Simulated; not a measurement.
**Phonon-limited resistivity of CoTe2 (Pnnm)**

Aim: how strongly do electrons couple to phonons in CoTe2 (Pnnm), and what resistivity does that give?

Main program and level: unnamed code; DFT PBEsol, scalar-relativistic, plane waves, PAW; PAW set soft_1.

Experimental background.

For CoTe2 (Te self-flux grown single crystal), “CoTe2: A quantum critical Dirac metal with strong spin fluctuations” (2022, arxiv:2208.13334) gives, by heat capacity: Sommerfeld coefficient γ (electronic specific heat coefficient from C/T vs T^2 below 7 K (unit …) 12.45 mJ/(mol K²).

Report form: the programs' logs are mostly left out.

**1. Starting point**

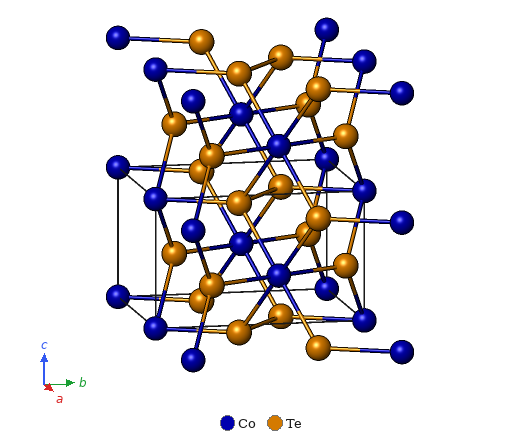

Start, viewed slightly off an axis; cobalt blue, tellurium orange. 2×1×2 cells are drawn. Some periodic images of atoms are drawn too.

Coordinates:

```cif
data_structure
_symmetry_space_group_name_H-M 'P 1'
_symmetry_Int_Tables_number 1
_cell_length_a 5.3010
_cell_length_b 6.2980
_cell_length_c 3.8820
_cell_angle_alpha 90.000
_cell_angle_beta 90.000
_cell_angle_gamma 90.000
_cell_volume 129.60
loop_
_atom_site_label
_atom_site_type_symbol
_atom_site_fract_x
_atom_site_fract_y
_atom_site_fract_z
_atom_site_occupancy
Co1 Co 0.00000 0.00000 0.00000 1
Co2 Co 0.50000 0.50000 0.50000 1
Te3 Te 0.22000 0.36000 0.00000 1
Te4 Te 0.28000 0.86000 0.50000 1
Te5 Te 0.78000 0.64000 0.00000 1
Te6 Te 0.72000 0.14000 0.50000 1
```

**2. Relaxing cell and atoms**

The structure is brought to rest under this functional.

input.yaml reads:

```yaml
crystal:
  lattice:
    - [5.301, 0.0, 0.0]
    - [0.0, 6.298, 0.0]
    - [0.0, 0.0, 3.882]
  atoms:
    - { symbol: Co, position: [0.0, 0.0, 0.0], spin: 0.36 }
    - { symbol: Co, position: [0.5, 0.5, 0.5], spin: 0.36 }
    - { symbol: Te, position: [0.22, 0.36, 0.0] }
    - { symbol: Te, position: [0.28, 0.86, 0.5] }
    - { symbol: Te, position: [0.78, 0.64, 0.0] }
    - { symbol: Te, position: [0.72, 0.14, 0.5] }
kpoints:
  mp_grid: { grid: [6, 4, 6] }
hamiltonian:
  xc: pbesol
  pseudopotentials: { kind: paw, paw: { folder: soft_1 }, xc_functional: pbe }
scf:
  occupations: { method: gaussian, width: 0.1 }
output:
  forces: true
  stress: true
  eigenvalues: true
  populations: true
magnetization:
  spin_polarized: true
relax:
  adjacent_minimum: "off"
  f_tol: 0.005
  max_steps: 80
  cell: { stress_tol: 0.05 }
```

Launch:

```console
> dft run input.yaml --threads 8 --pin off --max-ram 20480MiB --backend cpu --events-out ev --progress --plain --runs-dir out
```

The job ended after 69 s (8 threads of Arm Neoverse V2, shared host; peak memory 0.99 GiB; 7.9 min of CPU time).

Relaxation path:

```csv
step,energy less that of the first step (eV),largest force component (eV/Å),pressure (GPa),volume (Å³)
1,0.0000,0.4271,-2.81,129.60
2,0.0046,0.4815,1.20,124.92
3,-0.0829,0.0500,-0.18,125.93
4,-0.0816,0.0198,-0.08,125.93
5,-0.0841,0.0014,-0.01,125.78
6*,-0.0826,0.0013,-0.01,125.78
```

Relaxation steps marked * repeat the geometry before them on a plane-wave basis chosen anew for their cell, so energy and pressure can jump there. Relaxation steps 2, 4 were tried and not accepted.

Forces are held to the 8 operations that the run works with; a distortion that breaks them can't arise in this run.

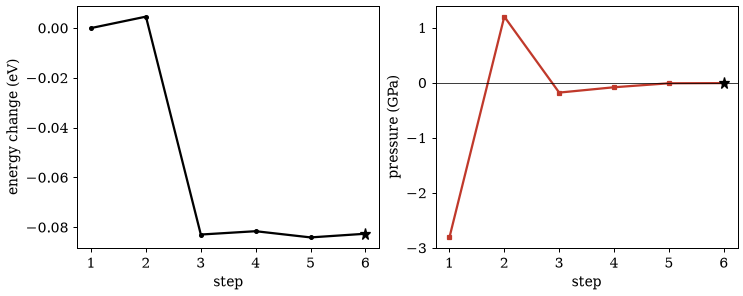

Energy and pressure along the relaxation. Stars mark steps on a basis chosen anew.

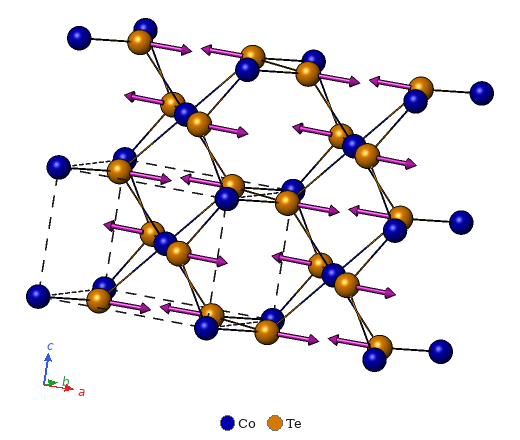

Displacements in the relaxation, exaggerated, measured against the changing cell; the longest in the cell stands for 0.05 Å. 2×1×2 cells are drawn. Some periodic images of atoms are drawn too.

```csv
"conventional cell, symmetrised",before,after,change
a (Å),5.301,5.263,-0.7 %
b (Å),6.298,6.184,-1.8 %
c (Å),3.882,3.864,-0.5 %
volume (Å³/atom),21.60,20.96,-2.9 %
```

The atoms that moved most (Å, as changes of fractional coordinates times the final cell):

```csv
atom,dx,dy,dz,length
Te3,0.051,0.005,0.000,0.051
Te6,0.051,-0.005,0.000,0.051
Te4,-0.051,0.005,0.000,0.051
Te5,-0.051,-0.005,0.000,0.051
```

Numbers from this step:

```yaml
pressure: -0.006205 GPa
volume_per_atom: 20.96 Å³/atom
metallic_on_mesh: yes
gap_on_the_k_mesh: 0 eV
```

The largest force is now 0.0013 eV/Å and the largest stress component 0.016 GPa.

**3. Relaxing tightly for phonons**

Residual forces and stress shift phonon frequencies, so the cell is relaxed again, with tight thresholds and the mesh and smearing of this input.

input.yaml reads:

```yaml
crystal:
  lattice:
    - [5.2632087705, 0.0, 0.0]
    - [0.0, 6.1840915288, 0.0]
    - [0.0, 0.0, 3.8644980351]
  atoms:
    - { symbol: Co, position: [0.0, 0.0, 0.0] }
    - { symbol: Co, position: [0.5, 0.5, 0.5] }
    - { symbol: Te, position: [0.2297003389, 0.3607338038, 0.0] }
    - { symbol: Te, position: [0.2702996611, 0.8607338038, 0.5] }
    - { symbol: Te, position: [0.7702996611, 0.6392661962, 0.0] }
    - { symbol: Te, position: [0.7297003389, 0.1392661962, 0.5] }
kpoints:
  mp_grid: { grid: [6, 5, 8] }
hamiltonian:
  xc: pbesol
  pseudopotentials: { kind: paw, paw: { folder: soft_1 }, xc_functional: pbe }
scf:
  occupations: { method: methfessel_paxton, width: 0.2 }
output:
  forces: true
  stress: true
  eigenvalues: true
relax:
  adjacent_minimum: "off"
  f_tol: 0.001
  max_steps: 60
  cell: { stress_tol: 0.01 }
```

Run time: 18 s. Hardware: 8 threads; peak memory 0.81 GiB.

The steps of the relaxation:

```csv
step,energy less that of the first step (eV),largest force component (eV/Å),pressure (GPa),volume (Å³)
1,0.0000,0.0100,0.00,125.78
2,0.0002,0.0165,0.00,125.74
3,-0.0001,0.0009,0.00,125.77
4,-0.0001,0.0009,0.00,125.77
```

The log counts 1 steps on a newly chosen plane-wave basis, not all of them marked here; energy and pressure can jump at such steps. Relaxation step 2 was tried and not accepted.

```csv
"conventional cell, symmetrised",before,after,change
a (Å),5.263,5.259,-0.1 %
b (Å),6.184,6.190,+0.1 %
c (Å),3.864,3.863,-0.0 %
volume (Å³/atom),20.96,20.96,-0.0 %
```

Final coordinates:

```cif
data_structure
_symmetry_space_group_name_H-M 'P 1'
_symmetry_Int_Tables_number 1
_cell_length_a 5.2587
_cell_length_b 6.1904
_cell_length_c 3.8634
_cell_angle_alpha 90.000
_cell_angle_beta 90.000
_cell_angle_gamma 90.000
_cell_volume 125.77
loop_
_atom_site_label
_atom_site_type_symbol
_atom_site_fract_x
_atom_site_fract_y
_atom_site_fract_z
_atom_site_occupancy
Co1 Co 0.00000 0.00000 0.00000 1
Co2 Co 0.50000 0.50000 0.50000 1
Te3 Te 0.22949 0.36049 0.00000 1
Te4 Te 0.27051 0.86049 0.50000 1
Te5 Te 0.77051 0.63951 0.00000 1
Te6 Te 0.72949 0.13951 0.50000 1
```

This step gave:

- pressure: 0.001872 GPa

The largest force is now 9.2e-4 eV/Å and the largest stress component 0.0091 GPa, small enough for phonons.

**4. Coupling and resistivity: q 2×1×2, k 4×3×4, scattering 8×8×8**

A first run on coarse meshes.

input.yaml reads:

```yaml
crystal:
  lattice:
    - [5.2587297379, 0.0, 0.0]
    - [0.0, 6.190410792, 0.0]
    - [0.0, 0.0, 3.8633938762]
  atoms:
    - { symbol: Co, position: [0.0, 0.0, 0.0] }
    - { symbol: Co, position: [0.5, 0.5, 0.5] }
    - { symbol: Te, position: [0.2294924555, 0.3604926845, 0.0] }
    - { symbol: Te, position: [0.2705075445, 0.8604926845, 0.5] }
    - { symbol: Te, position: [0.7705075445, 0.6395073155, 0.0] }
    - { symbol: Te, position: [0.7294924555, 0.1395073155, 0.5] }
kpoints:
  mp_grid: { grid: [4, 3, 4] }
hamiltonian:
  xc: pbesol
  pseudopotentials: { kind: paw, paw: { folder: soft_1 }, xc_functional: pbe }
scf:
  occupations: { method: methfessel_paxton, width: 0.2 }
output:
  eigenvalues: true
phonons:
  method: dfpt
  qmesh: [2, 1, 2]
  temperatures: { t_max: 1000, t_step: 50 }
  qpath:
    path:
      - [[0.0, 0.0, 0.0], [0.5, 0.0, 0.0], [0.5, 0.5, 0.0], [0.0, 0.5, 0.0], [0.0, 0.0, 0.0], [0.0, 0.0, 0.5], [0.5, 0.0, 0.5], [0.5, 0.5, 0.5], [0.0, 0.5, 0.5], [0.0, 0.0, 0.5]]
      - [[0.5, 0.0, 0.0], [0.5, 0.0, 0.5]]
      - [[0.0, 0.5, 0.0], [0.0, 0.5, 0.5]]
      - [[0.5, 0.5, 0.0], [0.5, 0.5, 0.5]]
    npoints: 10
  electrical_resistivity:
    mesh: [8, 8, 8]
    temperatures: [20.0, 50.0, 80.0, 100.0, 150.0, 200.0, 273.0, 300.0, 400.0, 500.0, 600.0, 800.0]
  superconductivity: { mesh: [8, 8, 8], eliashberg_equations: false }
  electron_occupations: "off"
```

It took 4.3 min on 8 threads; peak memory 3 GiB; 28 min of CPU time.

This step gave:

```yaml
zero_point_energy: 0.1616 eV/cell
share_of_imaginary_modes_in_the_plain_interpolation_between_solved_wavevectors: 0
highest_frequency_solved_or_plainly_interpolated: 234.3 cm⁻¹
debye_temperature_second_moment: 286 K
resistivity_at_300_k: 32.49 μΩ cm, mean of the axes
coupling_constant_lambda: 0.4246
density_of_states_at_the_fermi_level: 2.856 states/eV a spin and cell
log_mean_phonon_energy_omega_log: 14.98 meV
transport_coupling_constant_lambda_tr: 0.4339, 0.4384, 0.4405 (xx, yy, zz)
drude_plasma_energy: 4.172, 3.854, 3.719 eV (xx, yy, zz)
resistivity_times_mean_free_path: 11.65, 13.4, 13.24 × 10⁻¹⁶ Ω m² (xx, yy, zz)
second_moment_phonon_energy_omega: 17.64 meV
```

The Eliashberg function α²F has structure finer than the step of the table below, so its rows give means over 2 meV, whole bins alone (the curve runs from 0.113 to 28.9 meV). Peaks (meV: height): α²F 9.6: 0.179, 12.4: 0.270, 15.1: 0.269, 23.3: 0.754, 27.6: 0.346; α²F tr 12.4: 0.286, 15.1: 0.293, 23.3: 0.836, 27.1: 0.423.

Eliashberg function α²F against phonon energy; means over each step:

```csv
phonon energy (meV),α²F,α²F tr
2,3.5e-4,1.9e-4
4,0.00399,0.00288
6,0.0165,0.0148
8,0.0819,0.0803
10,0.132,0.130
12,0.164,0.167
14,0.140,0.144
16,0.197,0.206
18,0.135,0.133
20,0.0998,0.0969
22,0.0680,0.0739
24,0.281,0.307
26,0.230,0.259
```

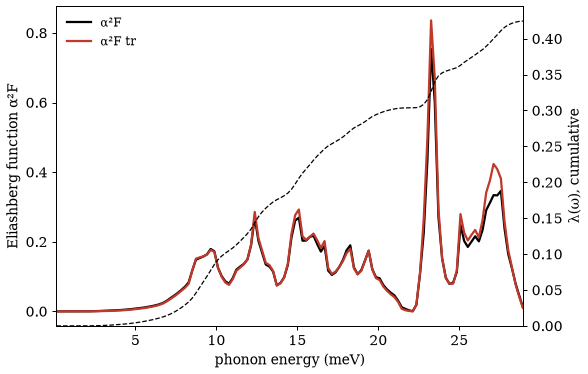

Eliashberg function α²F against phonon energy. The dashed line is the running λ.

Some states were left unconverged by the eigensolver. By its own test the run is not converged in the mesh. λ = 0.425 and 32.5 μΩ cm at 300 K. The run's own test puts 15 % between its two finest meshes on the component of the resistivity at 300 K that moves most, so it is not converged.

**5. Coupling and resistivity: q 2×1×2, k 4×4×6, scattering 8×8×8**

The next rung changes the k mesh of the density and its response.

input.yaml: that of step 4 with these lines changed.

```diff
@@ -13,3 +13,3 @@
 kpoints:
-  mp_grid: { grid: [4, 3, 4] }
+  mp_grid: { grid: [4, 4, 6] }
 hamiltonian:
@@ -35,3 +35,2 @@
     temperatures: [20.0, 50.0, 80.0, 100.0, 150.0, 200.0, 273.0, 300.0, 400.0, 500.0, 600.0, 800.0]
-  superconductivity: { mesh: [8, 8, 8], eliashberg_equations: false }
-  electron_occupations: "off"
+  superconductivity: { mesh: [8, 8, 8] }
```

Wall time 4.4 min (8 threads); peak memory 1.8 GiB.

This step gave:

```
zero point energy                                 : 0.1638 eV/cell
highest frequency, solved or plainly interpolated : 232.2 cm⁻¹
Debye temperature (second moment)                 : 289 K
resistivity at 300 K                              : 31.17 μΩ cm, mean of the axes
coupling constant λ                               : 0.4031
density of states at the Fermi level              : 2.882 states/eV a spin and cell
log mean phonon energy ħω_log                     : 15.81 meV
transport coupling constant λ_tr                  : 0.4122, 0.416, 0.4185 (xx, yy, zz)
Drude plasma energy                               : 4.152, 3.864, 3.695 eV (xx, yy, zz)
resistivity times mean free path                  : 11.66, 13.24, 13.22 × 10⁻¹⁶ Ω m² (xx, yy, zz)
second-moment phonon energy ħω₂                   : 18.40 meV
```

The Eliashberg function α²F has structure finer than the step of the table below, so its rows give means over 2 meV, whole bins alone (the curve runs from 0.112 to 28.7 meV). Peaks (meV: height): α²F 10.2: 0.159, 12.5: 0.230, 15.2: 0.254, 23.7: 0.724, 25.5: 0.432, 26.9: 0.426; α²F tr 12.5: 0.238, 15.2: 0.267, 23.7: 0.840, 25.5: 0.470, 26.9: 0.517.

Table of Eliashberg function α²F by phonon energy; means over each step:

```csv
phonon energy (meV),α²F,α²F tr
2,2.9e-4,1.6e-4
4,0.00337,0.00240
6,0.0130,0.0115
8,0.0509,0.0496
10,0.127,0.125
12,0.141,0.143
14,0.126,0.130
16,0.190,0.197
18,0.157,0.154
20,0.108,0.106
22,0.0159,0.0128
24,0.309,0.347
26,0.296,0.322
```

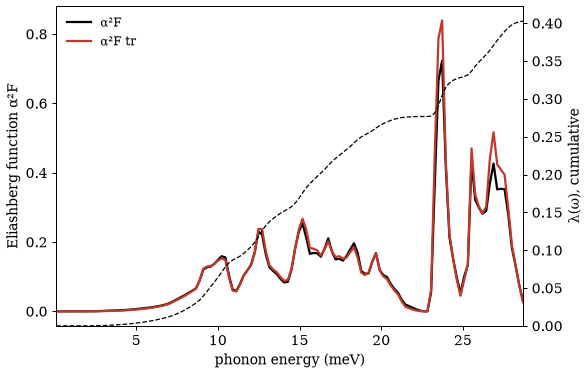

Eliashberg function α²F, plotted against phonon energy. The dashed line is the running λ.

Some states were left unconverged by the eigensolver. By its own test the run is not converged in the mesh. λ = 0.403 and 31.2 μΩ cm at 300 K, against 0.425 and 32.5 in the run with q 2×1×2, k 4×3×4, scattering 8×8×8 (-5.1 % and -4.1 %). The run's own test puts 14 % between its two finest meshes on the component of the resistivity at 300 K that moves most, more than that change; on the next coarser mesh the mean ρ changes by -4.1 % between the two runs, against -4.1 % on the finest.

**6. Electron–phonon run: scattering mesh 12×8×16**

The next rung changes the scattering mesh, which samples the Fermi surface.

input.yaml: that of step 5 with these lines changed.

```diff
@@ -33,4 +33,4 @@
   electrical_resistivity:
-    mesh: [8, 8, 8]
+    mesh: [12, 8, 16]
     temperatures: [20.0, 50.0, 80.0, 100.0, 150.0, 200.0, 273.0, 300.0, 400.0, 500.0, 600.0, 800.0]
-  superconductivity: { mesh: [8, 8, 8] }
+  superconductivity: { mesh: [12, 8, 16] }
```

Run time: 6.6 min. Hardware: 8 threads; peak memory 3.8 GiB.

This step gave:

* resistivity at 300 K: 32.15 μΩ cm, mean of the axes
* coupling constant λ: 0.4084
* density of states at the Fermi level: 2.929 states/eV a spin and cell
* log mean phonon energy ħω_log: 15.77 meV
* transport coupling constant λ_tr: 0.4146, 0.4163, 0.4333 (xx, yy, zz)
* Drude plasma energy: 4.172, 3.835, 3.562 eV (xx, yy, zz)
* resistivity times mean free path: 11.31, 12.77, 13.97 × 10⁻¹⁶ Ω m² (xx, yy, zz)
* second-moment phonon energy ħω₂: 18.36 meV

Solved on the 2×1×2 mesh alone; all other wavevectors are interpolated, and an axis with one point has no dispersion of its own. Phonon branches along the path, in cm⁻¹:

```csv
point,branch 1,branch 2,branch 3,branch 4,branch 15,branch 16,branch 17,branch 18
Γ,0,0,0,96,204,216,230,232
X,65,65,70,70,211,211,224,224
S,68,68,79,79,215,215,224,224
Y,61,61,71,71,221,221,224,224
Γ,0,0,0,96,204,216,230,232
Z,86,86,102,102,212,212,215,215
U,71,71,103,103,206,206,216,216
R,85,85,99,99,208,208,212,212
T,88,88,120,120,205,205,222,222
Z,86,86,102,102,212,212,215,215
jump to X,65,65,70,70,211,211,224,224
U,71,71,103,103,206,206,216,216
jump to Y,61,61,71,71,221,221,224,224
T,88,88,120,120,205,205,222,222
jump to S,68,68,79,79,215,215,224,224
R,85,85,99,99,208,208,212,212
```

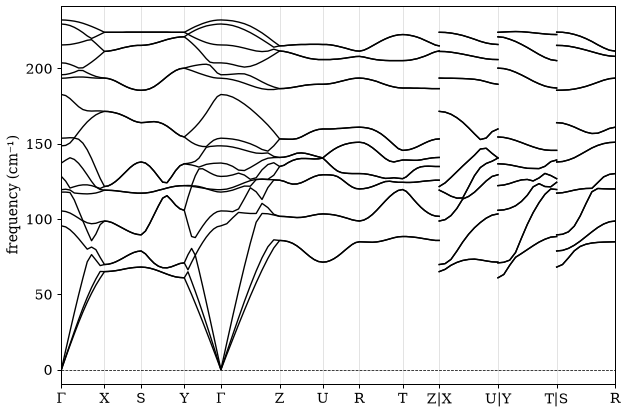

Phonon branches along the path.

Some states were left unconverged by the eigensolver. By its own test the run is not converged in the mesh. λ = 0.408 and 32.1 μΩ cm at 300 K, against 0.403 and 31.2 in the run with q 2×1×2, k 4×4×6, scattering 8×8×8 (+1.3 % and +3.1 %). The run's own test puts 13 % between its two finest meshes on the component of the resistivity at 300 K that moves most, more than that change.

(Part 1 of 2 ends here.)

[Logs are printed without paths, hosts, clocks, repeated set-up lines and the standing remarks that a program may print on its own settings, such as how far it seeks lower states.]

[Hosts, paths, dates, database ids (printed as entryN), source tags and the programs' standing remarks are cut or masked in the printed files.]
